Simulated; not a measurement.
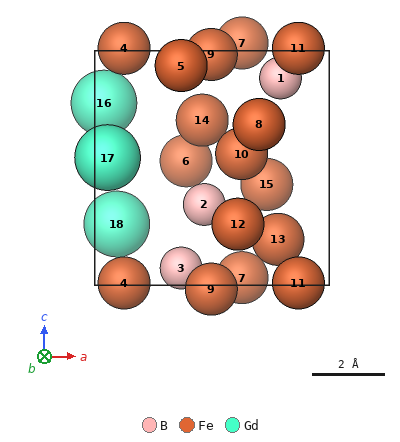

The starting structure (spheres-only view of the cell of the calculation, along the b axis; atoms are numbered from 1 in the order of the input). An atom can appear more than once, as a periodic image.

**GdFe₄B: geometry relaxation (part 1 of 4)**

GdFe₄B (disordered cell, 18 atoms in the cell), computed with DFT PBE, scalar-relativistic, plane waves, PAW, spin-polarised.

The structure derives from a Materials Project entry. It belongs to a series of runs on one base structure; here: the quenched cell relaxed, volume free. Figures and captions count atoms from 1; the log counts them from 0 in places.

**Input file**
```yaml
crystal:
  lattice:
    - [6.6041706097, 0.0, 0.0]
    - [0.0, 6.6041706097, 0.0]
    - [0.0, 0.0, 6.6041706097]
  atoms:
    - { symbol: B, position: [0.7917475947, 0.4310251835, 0.8840995494], spin: 0.15 }
    - { symbol: B, position: [0.4669616669, 0.6238306858, 0.3448317262], spin: 0.15 }
    - { symbol: B, position: [0.3682019554, 0.6075469306, 0.0740870652], spin: 0.15 }
    - { symbol: Fe, position: [0.1251269901, 0.3989929137, 0.0103641812], spin: 2.188 }
    - { symbol: Fe, position: [0.3685552867, 0.0344013545, 0.9369851553], spin: 2.188 }
    - { symbol: Fe, position: [0.389466371, 0.9333999846, 0.5310067661], spin: 2.188 }
    - { symbol: Fe, position: [0.6278062712, 0.7800011153, 0.0330616101], spin: 2.188 }
    - { symbol: Fe, position: [0.7007147358, 0.0409814377, 0.68580515], spin: 2.188 }
    - { symbol: Fe, position: [0.4968955045, 0.3591978137, 0.9841404289], spin: 2.188 }
    - { symbol: Fe, position: [0.6260800884, 0.3556920074, 0.5617087739], spin: 2.188 }
    - { symbol: Fe, position: [0.8681557687, 0.1465092037, 0.0104028872], spin: 2.188 }
    - { symbol: Fe, position: [0.6103529218, 0.122147731, 0.2608481676], spin: 2.188 }
    - { symbol: Fe, position: [0.7808827375, 0.4649030311, 0.1961934096], spin: 2.188 }
    - { symbol: Fe, position: [0.4581843129, 0.6323730493, 0.7042701577], spin: 2.188 }
    - { symbol: Fe, position: [0.733295657, 0.8045006256, 0.4302021244], spin: 2.188 }
    - { symbol: Gd, position: [0.0394221042, 0.781990722, 0.7771578161], spin: 7.465 }
    - { symbol: Gd, position: [0.0548307139, 0.3070465759, 0.5448015187], spin: 7.465 }
    - { symbol: Gd, position: [0.0940682646, 0.8180912152, 0.2618145999], spin: 7.465 }
basis:
  ecutwfc: 420
kpoints:
  mp_grid: { grid: [1, 1, 1] }
hamiltonian:
  xc: pbe
scf:
  occupations: { method: gaussian, width: 0.05 }
  lower_state_search: "off"
output:
  forces: true
  stress: true
  eigenvalues: true
  populations: true
  hubbard: { sites: [{ species: Gd, l: f }] }
magnetization:
  spin_polarized: true
relax:
  adjacent_minimum: "off"
  f_tol: 0.05
  max_steps: 45
  cell: { stress_tol: 0.3, fix: [shape] }
```

Machine: 8 threads of Arm Neoverse V1, 24 GiB of memory available, shared host.

Command:
```bash
dft run input.yaml --threads 8 --pin off --max-ram 14336MiB --backend cpu --events-out ev --progress --plain --runs-dir out
```

**Output**
```
Gd: projections on atomic orbitals take those of the free atom [Kr 4d10] 4f7 5s2 5p6 5d1 6s2, of charge +0.00 (hamiltonian.pseudopotentials.projection_atoms); the dataset's partial waves leave at most 2.5e-4 of an orbital's norm unspanned inside its sphere
Engine: dft, aarch64-unknown-linux-gnu
Pseudopotentials: kind: paw
Pseudopotential: B, paw, valence charge 3, recommended cutoff 420 eV (normal), B.paw
Pseudopotential: Fe, paw, valence charge 16, recommended cutoff 420 eV (normal), Fe.paw
Pseudopotential: Gd, paw, valence charge 18, recommended cutoff 420 eV (normal), Gd.paw
Functional definition: PBE
  parameter kappa = 0.804
  parameter beta = 0.06672455060314922
  exchange = pbe_x(kappa = kappa, mu = beta*pi^2/3)
  correlation = pbe_c(beta = beta)
Crystal: 18 atoms, lattice volume = 288.041 Å³
Basis set: ecut = 420 eV, 5575 PW (Γ), exchange–correlation on 90×90×90 points (8 copies of the dense FFT grid, shifted against one another)
Bands: 183, of which v1, the nominal top of the filled ones, is band 128 counted from 1 (127 counted from 0)
Symmetry: 1 space group operations
Space group: P1 (ITA 1), of the structure as read, at distance tolerance 6.6e-5 Å
Magnetic group: BNS 1.1 (UNI 1), of the structure as read, at distance tolerance 6.6e-5 Å
k-points: 1
Non-local potential: B, projectors of the file, l = 0: 2, l = 1: 2, l = 2: 1
Non-local potential: Fe, projectors of the file, l = 0: 3, l = 1: 2, l = 2: 3, l = 3: 1
Non-local potential: Gd, projectors of the file, l = 0: 3, l = 1: 2, l = 2: 2, l = 3: 3
PAW form: soft (Blöchl's): semilocal exchange-correlation on the pseudo side does not see the compensation charge
PAW one-centre angular grid: B, 110 points (default); XC on 64 Gauss nodes
PAW one-centre angular grid: Fe, 590 points (default); XC on 64 Gauss nodes
PAW one-centre angular grid: Gd, 590 points (default); XC on 64 Gauss nodes
Initial density: superposition of atomic densities (chi_scale 0.1, normalization cell, long waves kept (reshape's long-wave potential 0.05 eV rms))
Starting moments: Σ|m| = 49.101 μB on 18 of 18 sites
Initial wavefunctions: pseudopotential atomic-orbital guess
Functional: x = pbe(κ = 0.804, μ = 0.2195149727645171), c = pbe(β = 0.06672455060314922)
SCF iter   1: F=—  HF=-82233.075314 eV  |F-HF|=—  |Δ(HF+E_count)|=         —  Δρ=4.32e-1 (↑2.36e-1 ↓4.32e-1)  dr2=1.78e3  dr2_m=6.28e1  M=28.612 μB ∫|m|=28.931 μB  β_m=0.30  ethr=3.10e-3  ⟨swp⟩=5.0  Hψ=1079  notcnv=0  defer=22
preconditioner: auto → Kerker (q_TF=auto, 2.673 Å⁻¹)  [metal: Δε(μ)=0.025 eV  Ē_g=7.387 eV  σ=0.050 eV  W_gap=0.27  n_scr=80 (ndim 8)  ℏωp=27.1 eV  f_vac=0.000  D(μ)=46.26/eV (n_scr^D=750)]
spin=Collinear: Kerker preconditioning applied to the charge; magnetization (m = ρ↑ − ρ↓) channel mixes plain (no charge-response kernel on spin).
SCF iter   2: F=—  HF=-82649.749743 eV  |F-HF|=—  |Δ(HF+E_count)|=    4.17e2  Δρ=5.49e-1 (↑5.49e-1 ↓4.69e-1)  dr2=3.52e3  dr2_m=8.47e1  M=9.027 μB ∫|m|=10.285 μB  β_m=0.30  ethr=3.10e-3  ⟨swp⟩=7.0  Hψ=1041  notcnv=0  defer=54
SCF iter   3: F=—  HF=-82299.772886 eV  |F-HF|=—  |Δ(HF+E_count)|=    3.50e2  Δρ=4.44e-1 (↑4.44e-1 ↓3.16e-1)  dr2=2.15e3  dr2_m=2.79e1  M=13.835 μB ∫|m|=14.503 μB  β_m=0.30  ethr=3.10e-3  ⟨swp⟩=4.5  Hψ=909  notcnv=0  defer=58
SCF iter   4: F=—  HF=-82240.187497 eV  |F-HF|=—  |Δ(HF+E_count)|=    5.96e1  Δρ=3.57e-1 (↑3.57e-1 ↓3.18e-1)  dr2=1.67e3  dr2_m=1.29e1  M=19.238 μB ∫|m|=20.176 μB  β_m=0.30  ethr=3.10e-3  ⟨swp⟩=5.0  Hψ=791  notcnv=0  defer=52
SCF iter   5: F=—  HF=-82219.282625 eV  |F-HF|=—  |Δ(HF+E_count)|=    2.09e1  Δρ=2.87e-1 (↑2.63e-1 ↓2.87e-1)  dr2=7.13e2  dr2_m=7.94e1  M=30.122 μB ∫|m|=31.203 μB  β_m=0.30  ethr=3.10e-3  ⟨swp⟩=6.0  Hψ=944  notcnv=0  defer=53
SCF iter   6: F=—  HF=-82345.266931 eV  |F-HF|=—  |Δ(HF+E_count)|=    1.26e2  Δρ=4.60e-1 (↑3.42e-1 ↓4.60e-1)  dr2=2.60e3  dr2_m=2.45e1  M=17.171 μB ∫|m|=18.039 μB  β_m=0.30  ethr=3.10e-3  ⟨swp⟩=12.0  Hψ=1817  notcnv=0  defer=54
SCF iter   7: F=—  HF=-82315.371859 eV  |F-HF|=—  |Δ(HF+E_count)|=    2.99e1  Δρ=4.07e-1 (↑3.36e-1 ↓4.07e-1)  dr2=2.19e3  dr2_m=8.89e0  M=19.101 μB ∫|m|=19.835 μB  β_m=0.30  ethr=3.10e-3  ⟨swp⟩=8.0  Hψ=983  notcnv=0  defer=55
SCF iter   8: F=—  HF=-82247.422260 eV  |F-HF|=—  |Δ(HF+E_count)|=    6.79e1  Δρ=3.61e-1 (↑3.10e-1 ↓3.61e-1)  dr2=1.80e3  dr2_m=4.34e0  M=21.273 μB ∫|m|=22.004 μB  β_m=0.30  ethr=3.10e-3  ⟨swp⟩=5.5  Hψ=1022  notcnv=0  defer=63
SCF iter   9: F=—  HF=-82204.057772 eV  |F-HF|=—  |Δ(HF+E_count)|=    4.34e1  Δρ=2.74e-1 (↑1.96e-1 ↓2.74e-1)  dr2=4.28e1  dr2_m=1.41e2  M=36.824 μB ∫|m|=38.025 μB  β_m=0.30  ethr=3.10e-3  ⟨swp⟩=7.5  Hψ=966  notcnv=0  defer=57
SCF iter  10: F=—  HF=-82225.361223 eV  |F-HF|=—  |Δ(HF+E_count)|=    2.13e1  Δρ=3.04e-1 (↑3.04e-1 ↓2.43e-1)  dr2=6.30e2  dr2_m=9.25e1  M=33.000 μB ∫|m|=34.682 μB  β_m=0.30  ethr=3.10e-3  ⟨swp⟩=9.0  Hψ=1051  notcnv=0  defer=55
SCF iter  11: F=—  HF=-82216.075226 eV  |F-HF|=—  |Δ(HF+E_count)|=    9.29e0  Δρ=2.11e-1 (↑1.38e-1 ↓2.11e-1)  dr2=1.41e2  dr2_m=6.05e1  M=38.543 μB ∫|m|=40.017 μB  β_m=1.00  ethr=3.10e-3  ⟨swp⟩=4.5  Hψ=750  notcnv=0  defer=85
SCF iter  12: F=—  HF=-82210.088653 eV  |F-HF|=—  |Δ(HF+E_count)|=    5.99e0  Δρ=8.36e-2 (↑7.05e-2 ↓8.36e-2)  dr2=6.59e0  dr2_m=1.47e1  M=44.005 μB ∫|m|=45.606 μB  β_m=0.30  ethr=3.10e-3  ⟨swp⟩=4.5  Hψ=782  notcnv=0  defer=55
SCF iter  13: F=—  HF=-82217.456455 eV  |F-HF|=—  |Δ(HF+E_count)|=    7.37e0  Δρ=6.77e-2 (↑5.39e-2 ↓6.77e-2)  dr2=7.93e0  dr2_m=8.58e0  M=44.976 μB ∫|m|=46.674 μB  β_m=0.30  ethr=2.58e-3  ⟨swp⟩=3.0  Hψ=525  notcnv=0  defer=52
Mixer restart at iter 13: flushing history
spin-set hold released at iteration 13 (site moments contracting): the magnetisation degrees of freedom join the quasi-Newton model from the next iteration; the mixer history was flushed
SCF iter  14: F=—  HF=-82221.276272 eV  |F-HF|=—  |Δ(HF+E_count)|=    3.82e0  Δρ=5.78e-2 (↑5.68e-2 ↓5.78e-2)  dr2=2.83e1  dr2_m=3.61e0  M=43.369 μB ∫|m|=45.360 μB  β_m=0.47  ethr=2.58e-3  ⟨swp⟩=6.0  Hψ=747  notcnv=0  defer=52
SCF iter  15: F=—  HF=-82234.342779 eV  |F-HF|=—  |Δ(HF+E_count)|=    1.31e1  Δρ=1.79e-1 (↑1.03e-1 ↓1.79e-1)  dr2=2.58e2  dr2_m=7.09e0  M=42.998 μB ∫|m|=44.710 μB  β_m=0.21  ethr=2.58e-3  ⟨swp⟩=6.5  Hψ=1158  notcnv=0  defer=48  recentre
SCF iter  16: F=—  HF=-82223.811559 eV  |F-HF|=—  |Δ(HF+E_count)|=    1.05e1  Δρ=5.29e-2 (↑4.22e-2 ↓5.29e-2)  dr2=1.97e1  dr2_m=2.45e0  M=45.363 μB ∫|m|=47.241 μB  β_m=0.27  ethr=2.58e-3  ⟨swp⟩=5.0  Hψ=1122  notcnv=0  defer=55
SCF iter  17: F=—  HF=-82224.410958 eV  |F-HF|=—  |Δ(HF+E_count)|=   5.99e-1  Δρ=3.92e-2 (↑2.40e-2 ↓3.92e-2)  dr2=7.84e0  dr2_m=1.24e0  M=45.923 μB ∫|m|=47.941 μB  β_m=0.22  ethr=2.58e-3  ⟨swp⟩=4.5  Hψ=727  notcnv=0  defer=52
SCF iter  18: F=—  HF=-82224.216808 eV  |F-HF|=—  |Δ(HF+E_count)|=   1.94e-1  Δρ=2.44e-2 (↑2.44e-2 ↓2.24e-2)  dr2=2.47e0  dr2_m=1.05e0  M=46.652 μB ∫|m|=48.629 μB  β_m=0.61  ethr=2.58e-3  ⟨swp⟩=3.0  Hψ=502  notcnv=0  defer=52
SCF iter  19: F=—  HF=-82224.406635 eV  |F-HF|=—  |Δ(HF+E_count)|=   1.90e-1  Δρ=2.20e-2 (↑2.20e-2 ↓1.94e-2)  dr2=2.61e0  dr2_m=6.68e-1  M=46.972 μB ∫|m|=49.039 μB  β_m=0.81  ethr=9.69e-4  ⟨swp⟩=4.5  Hψ=662  notcnv=0  defer=50
SCF iter  20: F=—  HF=-82225.609020 eV  |F-HF|=—  |Δ(HF+E_count)|=    1.20e0  Δρ=5.40e-2 (↑3.40e-2 ↓5.40e-2)  dr2=2.53e1  dr2_m=6.28e-1  M=47.000 μB ∫|m|=49.317 μB  β_m=0.47  ethr=9.69e-4  ⟨swp⟩=4.5  Hψ=879  notcnv=0  defer=72  recentre
SCF iter  21: F=—  HF=-82224.490694 eV  |F-HF|=—  |Δ(HF+E_count)|=    1.12e0  Δρ=1.74e-2 (↑9.97e-3 ↓1.74e-2)  dr2=1.57e0  dr2_m=2.16e-1  M=47.000 μB ∫|m|=49.379 μB  β_m=0.39  ethr=9.69e-4  ⟨swp⟩=4.0  Hψ=846  notcnv=0  defer=50
SCF iter  22: F=—  HF=-82224.460388 eV  |F-HF|=—  |Δ(HF+E_count)|=   3.03e-2  Δρ=9.47e-3 (↑6.87e-3 ↓9.47e-3)  dr2=5.97e-1  dr2_m=6.42e-2  M=47.005 μB ∫|m|=49.640 μB  β_m=0.38  ethr=6.17e-4  ⟨swp⟩=5.0  Hψ=666  notcnv=0  defer=50
SCF iter  23: F=—  HF=-82224.450198 eV  |F-HF|=—  |Δ(HF+E_count)|=   1.02e-2  Δρ=7.04e-3 (↑4.20e-3 ↓7.04e-3)  dr2=2.19e-1  dr2_m=4.22e-2  M=47.027 μB ∫|m|=49.705 μB  β_m=0.38  ethr=2.34e-4  ⟨swp⟩=5.5  Hψ=616  notcnv=0  defer=47
SCF iter  24: F=—  HF=-82224.450309 eV  |F-HF|=—  |Δ(HF+E_count)|=   1.11e-4  Δρ=7.89e-3 (↑2.63e-3 ↓7.89e-3)  dr2=2.42e-1  dr2_m=4.30e-2  M=47.003 μB ∫|m|=49.720 μB  β_m=0.44  ethr=8.61e-5  ⟨swp⟩=4.0  Hψ=550  notcnv=0  defer=47
SCF iter  25: F=—  HF=-82224.463298 eV  |F-HF|=—  |Δ(HF+E_count)|=   1.30e-2  Δρ=6.54e-3 (↑4.87e-3 ↓6.54e-3)  dr2=3.32e-1  dr2_m=2.52e-2  M=47.019 μB ∫|m|=49.754 μB  β_m=0.36  ethr=8.61e-5  ⟨swp⟩=3.0  Hψ=607  notcnv=0  defer=47
SCF iter  26: F=—  HF=-82224.469904 eV  |F-HF|=—  |Δ(HF+E_count)|=   6.61e-3  Δρ=7.18e-3 (↑4.94e-3 ↓7.18e-3)  dr2=4.15e-1  dr2_m=1.44e-2  M=47.010 μB ∫|m|=49.797 μB  β_m=0.27  ethr=8.61e-5  ⟨swp⟩=3.0  Hψ=521  notcnv=0  defer=47
SCF iter  27: F=—  HF=-82224.454613 eV  |F-HF|=—  |Δ(HF+E_count)|=   1.53e-2  Δρ=2.43e-3 (↑1.29e-3 ↓2.43e-3)  dr2=1.77e-2  dr2_m=6.65e-3  M=47.015 μB ∫|m|=49.851 μB  β_m=0.32  ethr=8.61e-5  ⟨swp⟩=3.0  Hψ=474  notcnv=0  defer=47
SCF iter  28: F=—  HF=-82224.456109 eV  |F-HF|=—  |Δ(HF+E_count)|=   1.50e-3  Δρ=2.54e-3 (↑1.29e-3 ↓2.54e-3)  dr2=4.01e-2  dr2_m=3.88e-3  M=47.011 μB ∫|m|=49.852 μB  β_m=0.32  ethr=6.96e-6  ⟨swp⟩=4.0  Hψ=504  notcnv=0  defer=47
SCF iter  29: F=—  HF=-82224.455804 eV  |F-HF|=—  |Δ(HF+E_count)|=   3.05e-4  Δρ=1.48e-3 (↑1.15e-3 ↓1.48e-3)  dr2=1.49e-2  dr2_m=1.50e-3  M=47.017 μB ∫|m|=49.872 μB  β_m=0.30  ethr=6.96e-6  ⟨swp⟩=2.0  Hψ=458  notcnv=0  defer=45
SCF iter  30: F=—  HF=-82224.455667 eV  |F-HF|=—  |Δ(HF+E_count)|=   1.37e-4  Δρ=1.29e-3 (↑6.63e-4 ↓1.29e-3)  dr2=9.11e-3  dr2_m=1.09e-3  M=47.016 μB ∫|m|=49.873 μB  β_m=0.27  ethr=5.85e-6  ⟨swp⟩=2.5  Hψ=456  notcnv=0  defer=45
SCF iter  31: F=—  HF=-82224.455573 eV  |F-HF|=—  |Δ(HF+E_count)|=   9.47e-5  Δρ=6.33e-4 (↑5.61e-4 ↓6.33e-4)  dr2=2.74e-3  dr2_m=3.48e-4  M=47.016 μB ∫|m|=49.866 μB  β_m=0.26  ethr=3.57e-6  ⟨swp⟩=2.5  Hψ=413  notcnv=0  defer=45
SCF iter  32: F=—  HF=-82224.455561 eV  |F-HF|=—  |Δ(HF+E_count)|=   1.14e-5  Δρ=5.54e-4 (↑3.33e-4 ↓5.54e-4)  dr2=1.17e-3  dr2_m=2.92e-4  M=47.018 μB ∫|m|=49.868 μB  β_m=0.30  ethr=1.07e-6  ⟨swp⟩=2.5  Hψ=370  notcnv=0  defer=45
SCF iter  33: F=—  HF=-82224.455671 eV  |F-HF|=—  |Δ(HF+E_count)|=   1.10e-4  Δρ=5.35e-4 (↑3.40e-4 ↓5.35e-4)  dr2=1.82e-3  dr2_m=1.78e-4  M=47.017 μB ∫|m|=49.865 μB  β_m=0.27  ethr=4.60e-7  ⟨swp⟩=2.5  Hψ=453  notcnv=0  defer=45
SCF iter  34: F=—  HF=-82224.455675 eV  |F-HF|=—  |Δ(HF+E_count)|=   3.88e-6  Δρ=3.64e-4 (↑1.53e-4 ↓3.64e-4)  dr2=5.65e-4  dr2_m=1.00e-4  M=47.018 μB ∫|m|=49.861 μB  β_m=0.32  ethr=4.60e-7  ⟨swp⟩=2.0  Hψ=438  notcnv=0  defer=45
SCF iter  35: F=—  HF=-82224.455749 eV  |F-HF|=—  |Δ(HF+E_count)|=   7.39e-5  Δρ=2.29e-4 (↑1.87e-4 ↓2.29e-4)  dr2=3.67e-4  dr2_m=3.97e-5  M=47.018 μB ∫|m|=49.860 μB  β_m=0.38  ethr=2.22e-7  ⟨swp⟩=2.0  Hψ=436  notcnv=0  defer=45
SCF iter  36: F=—  HF=-82224.455789 eV  |F-HF|=—  |Δ(HF+E_count)|=   4.08e-5  Δρ=3.16e-4 (↑9.79e-5 ↓3.16e-4)  dr2=5.06e-4  dr2_m=4.90e-5  M=47.019 μB ∫|m|=49.859 μB  β_m=0.36  ethr=1.44e-7  ⟨swp⟩=2.0  Hψ=494  notcnv=0  defer=45
SCF iter  37: F=—  HF=-82224.455796 eV  |F-HF|=—  |Δ(HF+E_count)|=   6.42e-6  Δρ=2.56e-4 (↑1.44e-4 ↓2.56e-4)  dr2=4.47e-4  dr2_m=2.48e-5  M=47.018 μB ∫|m|=49.858 μB  β_m=0.30  ethr=1.44e-7  ⟨swp⟩=2.0  Hψ=383  notcnv=0  defer=45
SCF iter  38: F=—  HF=-82224.455790 eV  |F-HF|=—  |Δ(HF+E_count)|=   6.19e-6  Δρ=1.26e-4 (↑8.02e-5 ↓1.26e-4)  dr2=8.62e-5  dr2_m=1.44e-5  M=47.019 μB ∫|m|=49.859 μB  β_m=0.36  ethr=1.44e-7  ⟨swp⟩=1.5  Hψ=330  notcnv=0  defer=45
SCF iter  39: F=—  HF=-82224.455709 eV  |F-HF|=—  |Δ(HF+E_count)|=   8.11e-5  Δρ=1.44e-4 (↑6.01e-5 ↓1.44e-4)  dr2=1.05e-4  dr2_m=1.29e-5  M=47.018 μB ∫|m|=49.858 μB  β_m=0.36  ethr=3.38e-8  ⟨swp⟩=2.0  Hψ=448  notcnv=0  defer=45
SCF iter  40: F=—  HF=-82224.455709 eV  |F-HF|=—  |Δ(HF+E_count)|=   9.30e-9  Δρ=1.10e-4 (↑3.03e-5 ↓1.10e-4)  dr2=4.64e-5  dr2_m=8.70e-6  M=47.019 μB ∫|m|=49.859 μB  β_m=0.42  ethr=3.38e-8  ⟨swp⟩=2.0  Hψ=319  notcnv=0  defer=45
SCF iter  41: F=—  HF=-82224.455712 eV  |F-HF|=—  |Δ(HF+E_count)|=   2.97e-6  Δρ=9.86e-5 (↑5.27e-5 ↓9.86e-5)  dr2=6.62e-5  dr2_m=3.86e-6  M=47.019 μB ∫|m|=49.860 μB  β_m=0.35  ethr=1.82e-8  ⟨swp⟩=2.0  Hψ=510  notcnv=0  defer=45
SCF iter  42: F=—  HF=-82224.455710 eV  |F-HF|=—  |Δ(HF+E_count)|=   1.91e-6  Δρ=6.50e-5 (↑1.78e-5 ↓6.50e-5)  dr2=2.01e-5  dr2_m=2.78e-6  M=47.019 μB ∫|m|=49.860 μB  β_m=0.36  ethr=1.82e-8  ⟨swp⟩=2.0  Hψ=339  notcnv=0  defer=45
SCF iter  43: F=—  HF=-82224.455709 eV  |F-HF|=—  |Δ(HF+E_count)|=   5.85e-7  Δρ=2.77e-5 (↑2.75e-5 ↓2.77e-5)  dr2=3.59e-6  dr2_m=1.17e-6  M=47.018 μB ∫|m|=49.860 μB  β_m=0.55  ethr=7.89e-9  ⟨swp⟩=2.0  Hψ=341  notcnv=0  defer=45
SCF iter  44: F=—  HF=-82224.455710 eV  |F-HF|=—  |Δ(HF+E_count)|=   1.04e-6  Δρ=5.28e-5 (↑3.17e-5 ↓5.28e-5)  dr2=2.35e-5  dr2_m=1.02e-6  M=47.019 μB ∫|m|=49.860 μB  β_m=0.55  ethr=1.41e-9  ⟨swp⟩=2.5  Hψ=472  notcnv=0  defer=45
SCF iter  45: F=—  HF=-82224.455711 eV  |F-HF|=—  |Δ(HF+E_count)|=   1.08e-6  Δρ=7.56e-5 (↑3.49e-5 ↓7.56e-5)  dr2=4.00e-5  dr2_m=1.66e-6  M=47.019 μB ∫|m|=49.859 μB  β_m=0.39  ethr=1.41e-9  ⟨swp⟩=3.0  Hψ=600  notcnv=0  defer=45
SCF iter  46: F=—  HF=-82224.455710 eV  |F-HF|=—  |Δ(HF+E_count)|=   7.38e-7  Δρ=4.66e-5 (↑2.57e-5 ↓4.66e-5)  dr2=1.65e-5  dr2_m=5.74e-7  M=47.018 μB ∫|m|=49.859 μB  β_m=0.28  ethr=1.41e-9  ⟨swp⟩=2.5  Hψ=533  notcnv=0  defer=45
SCF iter  47: F=—  HF=-82224.455710 eV  |F-HF|=—  |Δ(HF+E_count)|=   6.04e-7  Δρ=2.21e-5 (↑8.92e-6 ↓2.21e-5)  dr2=2.46e-6  dr2_m=2.74e-7  M=47.019 μB ∫|m|=49.859 μB  β_m=0.27  ethr=1.41e-9  ⟨swp⟩=2.0  Hψ=437  notcnv=0  defer=45
SCF iter  48: F=—  HF=-82224.455710 eV  |F-HF|=—  |Δ(HF+E_count)|=   1.52e-8  Δρ=1.60e-5 (↑7.89e-6 ↓1.60e-5)  dr2=1.66e-6  dr2_m=1.47e-7  M=47.019 μB ∫|m|=49.859 μB  β_m=0.26  ethr=9.65e-10  ⟨swp⟩=2.0  Hψ=437  notcnv=0  defer=45
```

Time and hardware: the PBE cell relaxation behind this (18 atoms in its input) took 91 s of wall time on 8 threads of Arm Neoverse V1. The machine was shared with other jobs. The program was a development build.
